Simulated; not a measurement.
# TlAsF$_{6}$: what the electrons do

Space group R-3; not relaxed (largest force 0.5 eV/Å); the calculation finds a residual pressure of about 5 GPa at this fixed cell. The cell comes from a database of computed structures, not from a measurement.

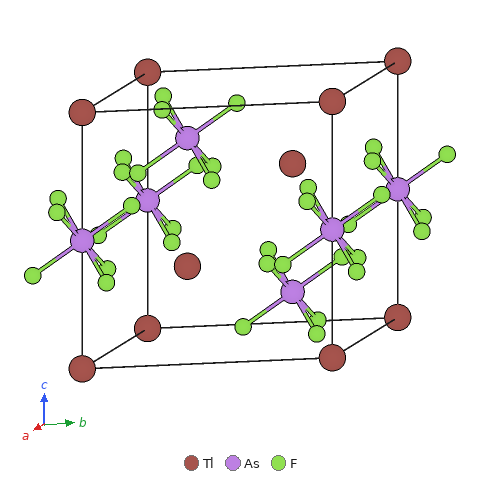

The conventional cell.

```
Tl As F
1.0
     7.44145    0.00000    0.00000
    -3.72072    6.44448    0.00000
     0.00000    0.00000    7.44817
Tl As F
3 3 18
Direct
  0.00000 0.00000 0.00000
  0.66667 0.33333 0.33333
  0.33333 0.66667 0.66667
  0.33333 0.66667 0.16667
  0.00000 0.00000 0.50000
  0.66667 0.33333 0.83333
  0.39452 0.88049 0.30353
  0.06119 0.21382 0.63686
  0.72785 0.54716 0.97019
  0.48597 0.60548 0.30353
  0.15264 0.93881 0.63686
  0.81930 0.27215 0.97019
  0.18070 0.72785 0.02981
  0.84736 0.06119 0.36314
  0.51403 0.39452 0.69647
  0.11951 0.51403 0.30353
  0.78618 0.84736 0.63686
  0.45284 0.18070 0.97019
  0.54716 0.81930 0.02981
  0.21382 0.15264 0.36314
  0.88049 0.48597 0.69647
  0.27215 0.45284 0.02981
  0.93881 0.78618 0.36314
  0.60548 0.11951 0.69647
```

Computed with DFT PBE, scalar-relativistic, plane waves, PAW.

Core electrons are frozen (PAW), so the maps are meaningful between the atoms, not at the nuclei.

### 1. Bonding charge

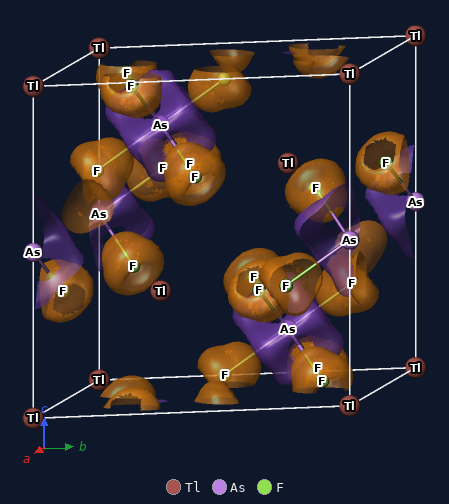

Deformation density (self-consistent density less superposed neutral spherical atoms): orange surfaces at +0.08 and purple ones at −0.08 e/Å³, in the conventional cell seen slightly off an axis (the regions close to the nuclei are left out). Cores are masked to 0.9 Å (Tl), 0.8 Å (As) and 0.6 Å (F).

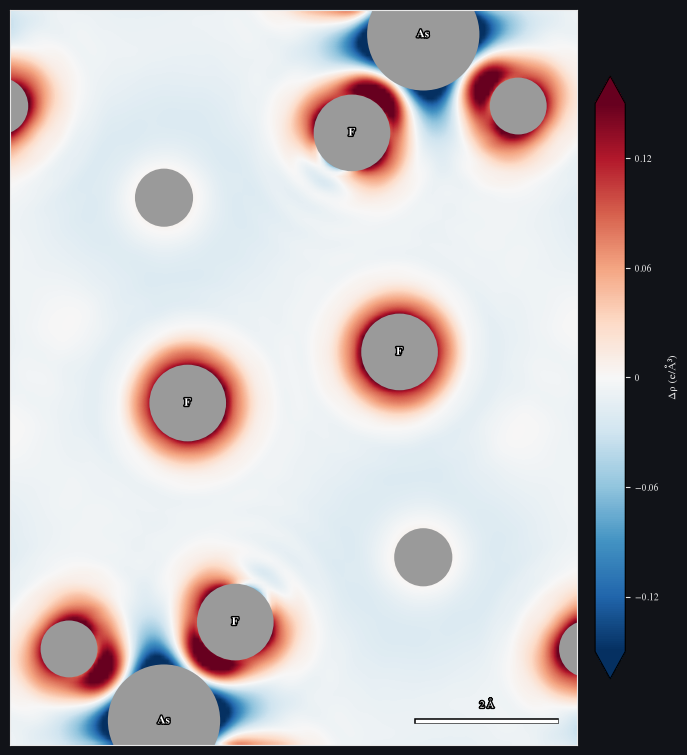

Second picture: a map on the (011) plane of the conventional cell, with grey discs over the atomic cores.

Q: Read the map: where is density gained and where lost?

A: As–F (1.75 Å): Δρ is +0.09 e/Å³ at the midpoint, with a peak of 0.25 e/Å³ 0.7 Å from F: bond charge of a polar bond.
- Over the whole cell, outside the masked cores, the largest gain, 0.25 e/Å³, lies 0.7 Å from a fluorine nucleus and 1.1 Å from an arsenic one, and the largest loss lies at the edge of the masked core of As.
- The rearranged charge, half the integral of |Δρ|, is about 0.22 e an atom.
- Bader charges: Tl +0.95, As +3.13 and F −0.68 e.

### 2. States by energy

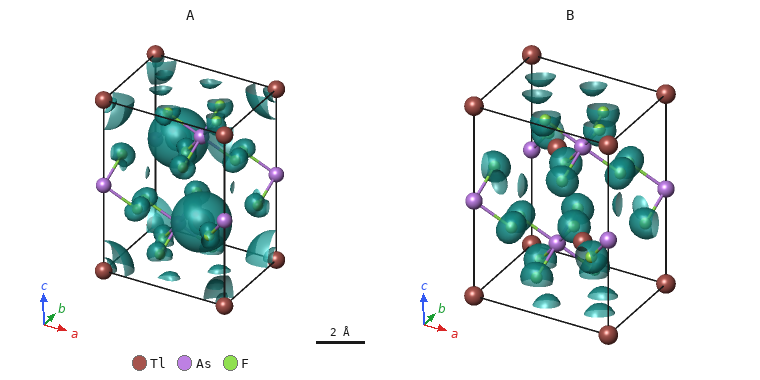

TlAsF$_{6}$: densities of the states in two energy windows, as isosurfaces (each at a level of its own) in the conventional cell.

Q: Match the panels to the energy ranges (zero at the valence-band maximum): −4.1 to −1.1 eV and −0.8 to 0.0 eV.

A: Panel A: −0.8 to 0.0 eV, the whole upper valence band, mainly Tl 6s (65 %) and F 2p (30 %).
Panel B: −4.1 to −1.1 eV, a separate group of bands, mainly F 2p (over 95 %).
The characters are Löwdin shares on a minimal set of atomic orbitals.

### 3. Change of volume

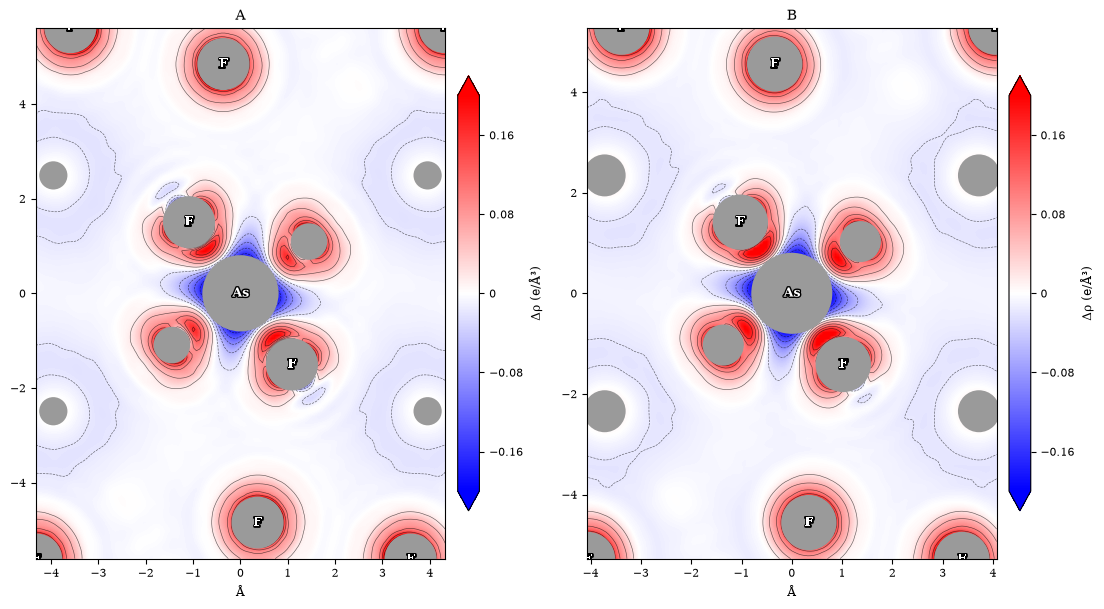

TlAsF$_{6}$: deformation density on the (101̄) plane of the conventional cell at two volumes, with the same fractional coordinates and one colour scale. Grey discs cover the cores.

Q: Which panel is the larger cell, by how much, and what changes?

A: A is the larger cell: A has 120 % of the volume of B.
The pressure is 5.0 GPa in B and −7.3 GPa in A.
Bader charges in B: Tl +0.95, As +3.13 and F −0.68 e; in A: Tl +0.96, As +2.85 and F −0.63 e.
The rearranged charge is 0.22 e an atom in B and 0.23 e in A.
The scaled cell isn't relaxed: forces reach 1.7 eV/Å.

### 4. Taking out a sublattice

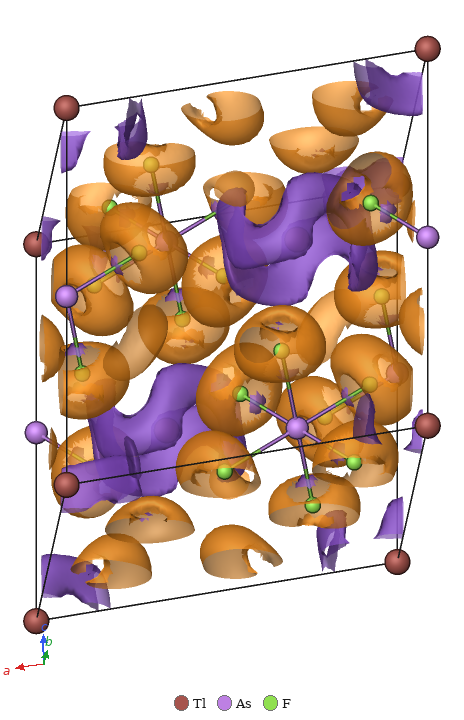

Density of the crystal less the densities of its Tl sublattice and of the rest (As and F), each computed alone with the atoms in place (the rest with spin, the Tl sublattice without): orange surfaces at +0.015 and purple ones at −0.015 e/Å³, in the conventional cell seen at an oblique angle (the regions close to the nuclei are left out). Cores are masked to 0.9 Å (Tl), 0.8 Å (As) and 0.6 Å (F).

Q: What does the difference density show?

A: Over the whole cell, outside the masked cores, the largest gain lies at the edge of the masked core of F, and the largest loss, 0.016 e/Å³, lies 1.4 Å from a thallium nucleus and 1.9 Å from a fluorine one. About 0.5 e is rearranged for each Tl atom. By Bader's partition Tl carries +0.95 e, so it gives electrons to the rest.

Q: What is E(crystal) − E(Tl sublattice) − E(rest) for each Tl atom?

A: E(crystal) − E(Tl sublattice) − E(rest) is −6.6 eV for each Tl atom (negative: bound). The references are the frozen sublattices, not the elements, so this isn't a formation energy. A moment in a sublattice run without spin would make it less negative.

### 5. Putting it together

The two pressures give a mean stiffness −ΔP/Δln V of about 67 GPa over this range, with the atoms held at their fractional positions.

Run times: 5 timed runs behind this took 3.1 to 45 s of wall time each (median 30 s), on 2 threads of Arm Neoverse V1. Launch command: `dft run input.yaml --threads 2 --pin off --max-ram 4096MiB --backend cpu --events-out ev --progress --plain --runs-dir out`. The hosts were shared, and the program was a development build.
